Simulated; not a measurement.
**Cl₂GaH₃Si: single points with varied inputs**

How do the results and run time of Cl₂GaH₃Si respond when the settings are drawn wide?

Computed with an electronic-structure code, Gaussian basis. Level: the settings change from run to run.

### Step 1. The geometry

An earlier PBE0-D4 in a triple-zeta def2 set relaxation fixed the geometry.

SMILES `[SiH3][Ga]([Cl])[Cl]`, 7 atoms, charge 0, spin multiplicity 1.

Atoms are counted from 1 here; the program's logs count them from 0.

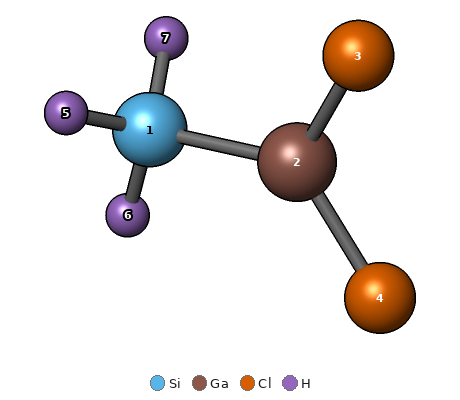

The geometry (silicon blue, gallium brown, chlorine orange, hydrogen purple); atoms are numbered from 1 in the order of the file.

### Step 2. BHLYP/def2-TZVPD

This run has atoms shaken by 0.08 Å, relativity set to scalar.

File in.yaml:

```yaml
crystal:
  periodic: [false, false, false]
  atoms:
    - {symbol: Si, position_ang: [-0.270898, 0.994921, -0.226751]}
    - {symbol: Ga, position_ang: [0.260142, -1.239968, 0.187607]}
    - {symbol: Cl, position_ang: [2.114456, -1.649594, 1.386846]}
    - {symbol: Cl, position_ang: [-0.580891, -2.912923, -0.508845]}
    - {symbol: H, position_ang: [-0.727781, 1.563499, 0.929593]}
    - {symbol: H, position_ang: [-1.611620, 1.103056, -1.114046]}
    - {symbol: H, position_ang: [0.760671, 1.830438, -0.825317]}
basis:
  gaussian: {orbitals: def2-TZVPD}
hamiltonian: {xc: {name: BHLYP}, pseudopotentials: {relativity: scalar}}
```

On the command line:

```bash
$ dft run in.yaml --threads 2 --pin off --events-out ev --progress --plain --max-ram 22528MiB --backend cpu
```

The log of the run:

```text
Functional definition: BHLYP
  name "BHLYP"
  cite "Becke, J. Chem. Phys. 98, 1372 (1993) doi:10.1063/1.464304"
  cite "Becke, Phys. Rev. A 38, 3098 (1988) doi:10.1103/PhysRevA.38.3098"
  cite "Lee, Yang & Parr, Phys. Rev. B 37, 785 (1988) doi:10.1103/PhysRevB.37.785"
  parameter a = 0.5
  exchange = (1 - a)*b88_x + a*exact_x
  correlation = lyp_c
1576 factors; their error is unknown
mean field evaluation 1: about -85844.0978 eV, gradient 2.6e1 eV
mean field evaluation 2: about -85844.2605 eV, gradient 3.0e1 eV
mean field evaluation 4: about -85845.5188 eV, gradient 9.5e-1 eV
mean field evaluation 8: about -85846.0085 eV, gradient 3.0e-1 eV
mean field evaluation 16: about -85846.0086 eV, gradient 3.9e-5 eV
mean field -85846.00857783 eV, -3154.7826267208 hartree, gradient 3.9e-5 eV, S^2 0.000000; 0 other end points of the search recorded, 0 dependent functions left out
reference -85846.00879661 eV, -3154.7826347608 hartree; 41, 41 occupied and 175, 175 virtual orbitals, 1576 factors
Total energy: -85846.00879661 eV, -3154.7826347608 hartree
Relativity: scalar
```

Wall time 7.5 s (2 threads of AMD EPYC 7R13, shared host); peak memory 0.66 GiB.

### Step 3. r2SCAN0/x2c-TZVPPall

Set apart from the defaults: high accuracy.

File in.yaml:

```yaml
crystal:
  periodic: [false, false, false]
  atoms:
    - {symbol: Si, position_ang: [-0.337666, 1.079928, -0.237712]}
    - {symbol: Ga, position_ang: [0.345496, -1.165362, 0.239852]}
    - {symbol: Cl, position_ang: [2.044404, -1.611095, 1.467338]}
    - {symbol: Cl, position_ang: [-0.654390, -2.911240, -0.493492]}
    - {symbol: H, position_ang: [-0.686691, 1.744400, 1.043782]}
    - {symbol: H, position_ang: [-1.510534, 1.071246, -1.145687]}
    - {symbol: H, position_ang: [0.799381, 1.792122, -0.874071]}
basis:
  gaussian: {orbitals: x2c-TZVPPall}
hamiltonian: {xc: {name: r2SCAN0}}
accuracy: high
output: {forces: true}
```

Same command.

The log of the run:

```text
Functional definition: r2SCAN0
  name "r2SCAN0"
  cite "Bursch, Neugebauer, Ehlert & Grimme, J. Chem. Phys. 156, 134105 (2022) doi:10.1063/5.0086040"
  cite "Furness, Kaplan, Ning, Perdew & Sun, J. Phys. Chem. Lett. 11, 8208 (2020) doi:10.1021/acs.jpclett.0c02405"
  cite "Furness, Kaplan, Ning, Perdew & Sun, J. Phys. Chem. Lett. 11, 9248 (2020) doi:10.1021/acs.jpclett.0c03077"
  parent r2scan
  parameter a = 0.25
  parameter k0 = 0.174
  parameter k1 = 0.065
  parameter a1 = 4.9479
  exchange = (1 - a)*r2scan_x(k0 = k0, k1 = k1, a1 = a1) + a*exact_x
  correlation = r2scan_c
3440 factors; integrals over basis functions are off by at most 2.8e-8 eV
mean field evaluation 1: about -85959.5497 eV, gradient 2.6e1 eV
mean field evaluation 2: about -85959.0509 eV, gradient 3.6e1 eV
mean field evaluation 4: about -85960.8003 eV, gradient 6.4e-1 eV
mean field evaluation 8: about -85960.8740 eV, gradient 1.5e-1 eV
mean field evaluation 16: about -85960.8740 eV, gradient 7.1e-6 eV
mean field -85960.87400939 eV, -3159.0038534719 hartree, gradient 6.0e-8 eV, S^2 0.000000; 0 other end points of the search recorded, 0 dependent functions left out
the calculation of the forces begins
reference -85960.87401008 eV, -3159.0038534973 hartree; 41, 41 occupied and 175, 175 virtual orbitals, 3440 factors
Total energy: -85960.87401008 eV, -3159.0038534973 hartree
Relativity: scalar
Atom 0 at    -0.337666     1.079928    -0.237712 Å, force     0.007565    -0.016166     0.005815 eV/Å
Atom 1 at     0.345496    -1.165362     0.239852 Å, force     0.011622    -0.031603     0.008736 eV/Å
Atom 2 at     2.044404    -1.611095     1.467338 Å, force    -0.189064     0.037106    -0.136691 eV/Å
Atom 3 at    -0.654390    -2.911240    -0.493492 Å, force     0.119070     0.185497     0.087146 eV/Å
Atom 4 at    -0.686691     1.744400     1.043782 Å, force     0.038677    -0.078986    -0.124788 eV/Å
Atom 5 at    -1.510534     1.071246    -1.145687 Å, force     0.121409    -0.011966     0.093680 eV/Å
Atom 6 at     0.799381     1.792122    -0.874071 Å, force    -0.109278    -0.083882     0.066101 eV/Å
Dipole moment:    -0.179418     0.551695    -0.127268 e Å
```

Run time: 31 s. Hardware: 2 threads of AMD EPYC 7R13, shared host; peak memory 1.3 GiB.

Largest force 0.237 eV/Å, dipole 2.85 D.

### Step 4. rPW86-PBE/x2c-TZVPPall

This run has coordinates scaled by 0.96, density fitting with cc-pVTZ-jkfit, a grid of angular degree 47, the search for lower states set to off.

File in.yaml:

```yaml
crystal:
  periodic: [false, false, false]
  atoms:
    - {symbol: Si, position_ang: [-0.324159, 1.036731, -0.228204]}
    - {symbol: Ga, position_ang: [0.331676, -1.118747, 0.230258]}
    - {symbol: Cl, position_ang: [1.962628, -1.546651, 1.408644]}
    - {symbol: Cl, position_ang: [-0.628214, -2.794791, -0.473753]}
    - {symbol: H, position_ang: [-0.659223, 1.674624, 1.002031]}
    - {symbol: H, position_ang: [-1.450113, 1.028397, -1.099859]}
    - {symbol: H, position_ang: [0.767406, 1.720437, -0.839108]}
basis:
  gaussian: {orbitals: x2c-TZVPPall, fitting: {mean_field: cc-pVTZ-jkfit}, final_grid: {core_spheres: 20, valence_spheres: 16, degree: 47}}
hamiltonian: {xc: {name: rPW86-PBE}}
scf: {lower_state_search: off}
output: {forces: true}
```

Launched as before.

The log of the run:

```text
Functional definition: rPW86-PBE
  name "rPW86-PBE"
  cite "Murray, Lee & Langreth, J. Chem. Theory Comput. 5, 2754 (2009) doi:10.1021/ct900365q"
  cite "Perdew, Burke & Ernzerhof, Phys. Rev. Lett. 77, 3865 (1996) doi:10.1103/PhysRevLett.77.3865"
  parent pbe
  exchange = rpw86_x
  correlation = pbe_c
these checks for a lower state are left out or cut short: stability, starts, cluster_reference, orbital_swaps, neighbouring_geometries, increment
660 factors; integrals over basis functions are off by at most 1.4e0 eV
mean field evaluation 1: about -86015.3595 eV, gradient 4.7e1 eV
mean field evaluation 2: about -86011.6440 eV, gradient 7.9e1 eV
mean field evaluation 4: about -86018.6092 eV, gradient 2.9e0 eV
mean field evaluation 8: about -86018.6280 eV, gradient 3.6e-2 eV
mean field evaluation 16: about -86018.6280 eV, gradient 4.4e-6 eV
mean field -86018.62796969 eV, -3161.1262723659 hartree, gradient 4.4e-6 eV, S^2 0.000000; 0 other end points of the search recorded, 0 dependent functions left out
the calculation of the forces begins
reference -86018.62808383 eV, -3161.1262765604 hartree; 41, 41 occupied and 175, 175 virtual orbitals, 660 factors
Total energy: -86018.62808383 eV, -3161.1262765604 hartree
Relativity: scalar
Atom 0 at    -0.324159     1.036731    -0.228204 Å, force     0.018523    -0.177646     0.005952 eV/Å
Atom 1 at     0.331676    -1.118747     0.230258 Å, force    -0.377048     1.155158    -0.268464 eV/Å
Atom 2 at     1.962628    -1.546651     1.408644 Å, force     1.720151    -0.437946     1.243047 eV/Å
Atom 3 at    -0.628214    -2.794791    -0.473753 Å, force    -1.021229    -1.763079    -0.748799 eV/Å
Atom 4 at    -0.659223     1.674624     1.002031 Å, force    -0.295366     0.579698     1.068597 eV/Å
Atom 5 at    -1.450113     1.028397    -1.099859 Å, force    -0.991486     0.023443    -0.766374 eV/Å
Atom 6 at     0.767406     1.720437    -0.839108 Å, force     0.946455     0.620372    -0.533958 eV/Å
Dipole moment:    -0.137021     0.420851    -0.097123 e Å
Checks for a lower state left out: stability, starts, cluster_reference, orbital_swaps, neighbouring_geometries, increment
```

Run time: 3.4 s. Hardware: 2 threads of AMD EPYC 7R13, shared host.

Largest force 2.171 eV/Å, dipole 2.18 D.

### Step 5. MP2/def2-TZVP

Options: charge +1, multiplicity 2.

File in.yaml:

```yaml
crystal:
  periodic: [false, false, false]
  atoms:
    - {symbol: Si, position_ang: [-0.337666, 1.079928, -0.237712]}
    - {symbol: Ga, position_ang: [0.345496, -1.165362, 0.239852]}
    - {symbol: Cl, position_ang: [2.044404, -1.611095, 1.467338]}
    - {symbol: Cl, position_ang: [-0.654390, -2.911240, -0.493492]}
    - {symbol: H, position_ang: [-0.686691, 1.744400, 1.043782]}
    - {symbol: H, position_ang: [-1.510534, 1.071246, -1.145687]}
    - {symbol: H, position_ang: [0.799381, 1.792122, -0.874071]}
basis:
  gaussian: {orbitals: def2-TZVP}
total_charge: 1
magnetization: {spin_polarized: true, initial_magnetization: 1}
hamiltonian: {xc: {name: HF}}
correlation: {method: mp2}
```

Launched as before.

The log of the run:

```text
Functional definition: HF
  name "HF"
  cite "Fock, Z. Phys. 61, 126 (1930) doi:10.1007/BF01340294"
  parent pbe
  exchange = exact_x
  correlation = 0
1122 factors; integrals over basis functions are off by at most 8.7e-4 eV
mean field evaluation 1: about -85242.5812 eV, gradient 2.1e1 eV
mean field evaluation 2: about -85242.5906 eV, gradient 2.1e1 eV
mean field evaluation 4: about -85245.6385 eV, gradient 3.0e0 eV
mean field evaluation 8: about -85245.7410 eV, gradient 1.8e-1 eV
mean field evaluation 16: about -85245.4069 eV, gradient 2.4e0 eV
mean field evaluation 32: about -85245.6461 eV, gradient 7.6e-1 eV
mean field evaluation 64: about -85245.7418 eV, gradient 8.9e-2 eV
mean field -85245.74199058 eV, -3132.7232365145 hartree, gradient 1.6e-6 eV, S^2 0.774366; 6 other end points of the search recorded, 0 dependent functions left out
24 core orbitals not correlated: weight in the atoms' cores, before any rotation towards them, 1.000 or more for the frozen orbitals, at most 0.000 for the correlated occupied ones
reference -85245.74199058 eV, -3132.7232365145 hartree; 17, 16 occupied and 136, 137 virtual orbitals, 1122 factors
second order -18.52002864 eV of doubles, -0.00000000 eV of singles
Total energy: -85264.26201922 eV, -3133.4038350138 hartree
```

It took 33 s on 2 threads of AMD EPYC 7R13, shared host; peak memory 0.59 GiB.

⟨S²⟩ 0.774.

### Step 6. wB97X/cc-pVTZ

This run has high accuracy.

Edit in.yaml of step 5 so:

```diff
@@ -11,6 +11,4 @@
 basis:
-  gaussian: {orbitals: def2-TZVP}
-total_charge: 1
-magnetization: {spin_polarized: true, initial_magnetization: 1}
-hamiltonian: {xc: {name: HF}}
-correlation: {method: mp2}
+  gaussian: {orbitals: cc-pVTZ}
+hamiltonian: {xc: {name: wB97X}}
+accuracy: high
```

Launched as before.

The log of the run:

```text
Functional definition: wB97X
  name "wB97X"
  cite "Chai & Head-Gordon, J. Chem. Phys. 128, 084106 (2008) doi:10.1063/1.2834918"
  cite "Becke, J. Chem. Phys. 107, 8554 (1997) doi:10.1063/1.475007"
  parameter omega = 0.3/bohr
  parameter cx = 0.157706
  parameter cx1 = 0.726479
  parameter cx2 = 1.04760
  parameter cx3 = -5.70635
  parameter cx4 = 13.2794
  parameter css1 = -4.33879
  parameter css2 = 18.2308
  parameter css3 = -31.7430
  parameter css4 = 17.2901
  parameter cos1 = 2.37031
  parameter cos2 = -11.3995
  parameter cos3 = 6.58405
  parameter cos4 = -3.78132
  # The coefficients of nought are those of the uniform gas.
  exchange = spin_sum(e_x_unif_sr(omega)*poly(b97_u_x, 1 - cx, cx1, cx2, cx3, cx4)) + cx*exact_x_sr(omega)
      + exact_x_lr(omega)
  correlation = spin_sum(e_c_pw_same_spin*poly(b97_u_same, 1, css1, css2, css3, css4))
      + integral(e_c_pw_opposite_spin*poly(b97_u_opposite, 1, cos1, cos2, cos3, cos4))
3083 factors; integrals over basis functions are off by at most 4.2e-9 eV
526 factors; integrals over basis functions are off by at most 1.9e-9 eV
mean field evaluation 1: about -85354.7002 eV, gradient 2.6e1 eV
mean field evaluation 2: about -85355.4588 eV, gradient 2.4e1 eV
mean field evaluation 4: about -85356.4562 eV, gradient 9.2e-1 eV
mean field evaluation 8: about -85356.5075 eV, gradient 8.0e-2 eV
mean field evaluation 16: about -85356.5076 eV, gradient 4.2e-5 eV
mean field -85356.50755582 eV, -3136.7937959575 hartree, gradient 2.7e-8 eV, S^2 0.000000; 0 other end points of the search recorded, 0 dependent functions left out
reference -85356.50755240 eV, -3136.7937958317 hartree; 41, 41 occupied and 146, 146 virtual orbitals, 3083 factors
Total energy: -85356.50755240 eV, -3136.7937958317 hartree
```

Wall time 38 s (2 threads of AMD EPYC 7R13, shared host); peak memory 1.5 GiB.

(Continued in part 2 of 2.)
